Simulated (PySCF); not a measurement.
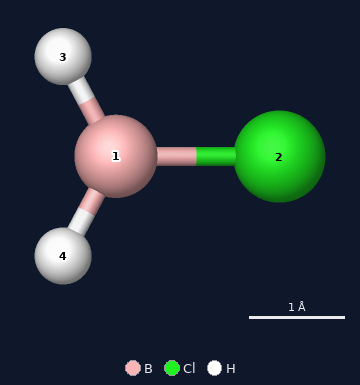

*The input geometry (ball-and-stick view, seen on its broad side; atoms are numbered from 1 in the order of the input).*

**Polarizability calculation of BH$_{2}$Cl**

- system: BH$_{2}$Cl, SMILES BCl
- method: BP86/pcseg-0, RKS (PySCF 2.14.0)

The geometry comes from this level: PBE0-D4/def2-TZVP.

**The input (calc.py)**
```python
import numpy
from pyscf import gto, dft
from pyscf.prop.polarizability import rks

mol = gto.Mole()
mol.atom = '''
B       -0.116700       0.021700      -0.075300
Cl       1.365000      -0.395300       0.721200
H       -1.106200      -0.559500       0.240400
H       -0.086600       0.872800      -0.906600
'''
mol.verbose = 4
mol.max_memory = 1860
mol.basis = 'pcseg-0'
mol.spin = 0
mol.build()

calc0 = dft.RKS(mol, xc='bp86')
calc0.conv_tol = 1e-10
calc0.grids.level = 4
calc0.kernel()
if not calc0.converged:
    calc0 = calc0.newton().run(calc0.mo_coeff, calc0.mo_occ)

e_tot = calc0.e_tot
print(f'total energy: {e_tot:.8f} hartree')
pol = rks.Polarizability(calc0)
alpha = pol.polarizability()
print('isotropic polarizability %.4f bohr^3' % (numpy.trace(alpha) / 3))
alpha_w = pol.polarizability_with_freq(freq=0.0774)
```

Hardware: 1 thread of Intel Xeon @ 2.50GHz (Skylake/Cascade Lake), 189 GiB of memory available, shared host.

Command:
```bash
OMP_NUM_THREADS=1 python calc.py
```

**What the program printed**
```
PySCF version 2.14.0

[INPUT] num. atoms = 4
[INPUT] num. electrons = 24
[INPUT] charge = 0
[INPUT] spin (= nelec alpha-beta = 2S) = 0
[INPUT] symmetry False subgroup None
[INPUT] Mole.unit = angstrom
[INPUT] Symbol           X                Y                Z      unit          X                Y                Z       unit  Magmom
[INPUT]  1 B     -0.116700000000   0.021700000000  -0.075300000000 AA   -0.220531038737   0.041007056903  -0.142296377180 Bohr   0.0
[INPUT]  2 Cl     1.365000000000  -0.395300000000   0.721200000000 AA    2.579476160031  -0.747008737041   1.362870481036 Bohr   0.0
[INPUT]  3 H     -1.106200000000  -0.559500000000   0.240400000000 AA   -2.090415038994  -1.057301766694   0.454290160345 Bohr   0.0
[INPUT]  4 H     -0.086600000000   0.872800000000  -0.906600000000 AA   -0.163650282387   1.649352961520  -1.713225704531 Bohr   0.0

nuclear repulsion = 37.7830159999581
number of shells = 6
number of NR pGTOs = 48
number of NR cGTOs = 26
basis = pcseg-0
ecp = {}

******** <class 'pyscf.dft.rks.RKS'> ********
method = RKS
initial guess = minao
damping factor = 0
level_shift factor = 0
DIIS = <class 'pyscf.scf.diis.CDIIS'>
diis_start_cycle = 1
diis_space = 8
diis_damp = 0
SCF conv_tol = 1e-10
SCF conv_tol_grad = None
SCF max_cycles = 50
direct_scf = True
direct_scf_tol = 1e-13
XC library pyscf.dft.libxc version 7.0.0
    S. Lehtola, C. Steigemann, M. J.T. Oliveira, and M. A.L. Marques.,  SoftwareX 7, 1–5 (2018)
XC functionals = bp86
    A. D. Becke.,  Phys. Rev. A 38, 3098 (1988)
    J. P. Perdew.,  Phys. Rev. B 33, 8822 (1986)
radial grids:
    Treutler-Ahlrichs [JCP 102, 346 (1995); DOI:10.1063/1.469408] (M4) radial grids

becke partition: Becke, JCP 88, 2547 (1988); DOI:10.1063/1.454033
pruning grids: <function nwchem_prune>
grids dens level: 4
symmetrized grids: False
atomic radii adjust function: <function treutler_atomic_radii_adjust>
small_rho_cutoff = 0
Set gradient conv threshold to 1e-05
Initial guess from minao.
tot grids = 88216
init E= -485.630251608469
  HOMO = -0.320117422868228  LUMO = -0.126005125883355  gap/eV = 5.28206
cycle= 1 E= -485.688558292862  delta_E= -0.0583  |g|= 0.147  |ddm|= 1.78
  HOMO = -0.252942734834053  LUMO = -0.111422218022438  gap/eV = 3.85097
cycle= 2 E= -485.680739144497  delta_E= 0.00782  |g|= 0.228  |ddm|= 0.564
  HOMO = -0.271170083726145  LUMO = -0.104056879538484  gap/eV = 4.54738
cycle= 3 E= -485.696266222139  delta_E= -0.0155  |g|= 0.0271  |ddm|= 0.331
  HOMO = -0.274547093855904  LUMO = -0.109895388493454  gap/eV = 4.48040
cycle= 4 E= -485.696550620676  delta_E= -0.000284  |g|= 0.00442  |ddm|= 0.0473
  HOMO = -0.274356018196878  LUMO = -0.109209448108447  gap/eV = 4.49387
cycle= 5 E= -485.696558257528  delta_E= -7.64e-06  |g|= 0.000599  |ddm|= 0.00669
  HOMO = -0.274471203119172  LUMO = -0.109318220199442  gap/eV = 4.49404
cycle= 6 E= -485.696558378762  delta_E= -1.21e-07  |g|= 5.57e-05  |ddm|= 0.00125
  HOMO = -0.274464579423146  LUMO = -0.109314270154291  gap/eV = 4.49397
cycle= 7 E= -485.696558380093  delta_E= -1.33e-09  |g|= 5.64e-06  |ddm|= 0.000145
  HOMO = -0.274464822229688  LUMO = -0.109314107296127  gap/eV = 4.49398
cycle= 8 E= -485.696558380105  delta_E= -1.23e-11  |g|= 2.12e-07  |ddm|= 1.09e-05
  HOMO = -0.27446490017482  LUMO = -0.109314121468114  gap/eV = 4.49398
Extra cycle  E= -485.696558380105  delta_E= -2.27e-13  |g|= 2.82e-07  |ddm|= 8.22e-07
converged SCF energy = -485.696558380105
total energy: -485.69655838 hartree
Isotropic polarizability 20.2035471465
Polarizability anisotropy 11.0054980142
isotropic polarizability 20.2035 bohr^3
```

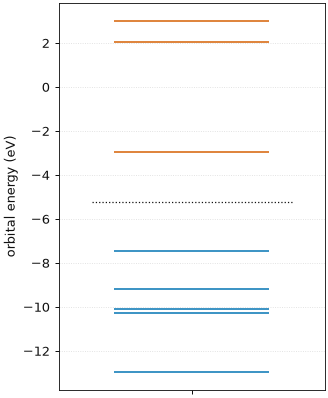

*Orbital energies near the frontier; the dotted line parts filled from empty levels, and levels within 0.02 eV of each other stand side by side.*

Highest filled −7.47 eV, lowest empty −2.97 eV, 4.50 eV apart.

**Results in brief**

```csv
quantity,value
outcome,converged
total energy,−485.696558 hartree
basis functions,26
HOMO,−7.47 eV
LUMO,−2.97 eV
dipole moment,0.78 D
wall time,89 s
peak memory,0.22 GiB
```
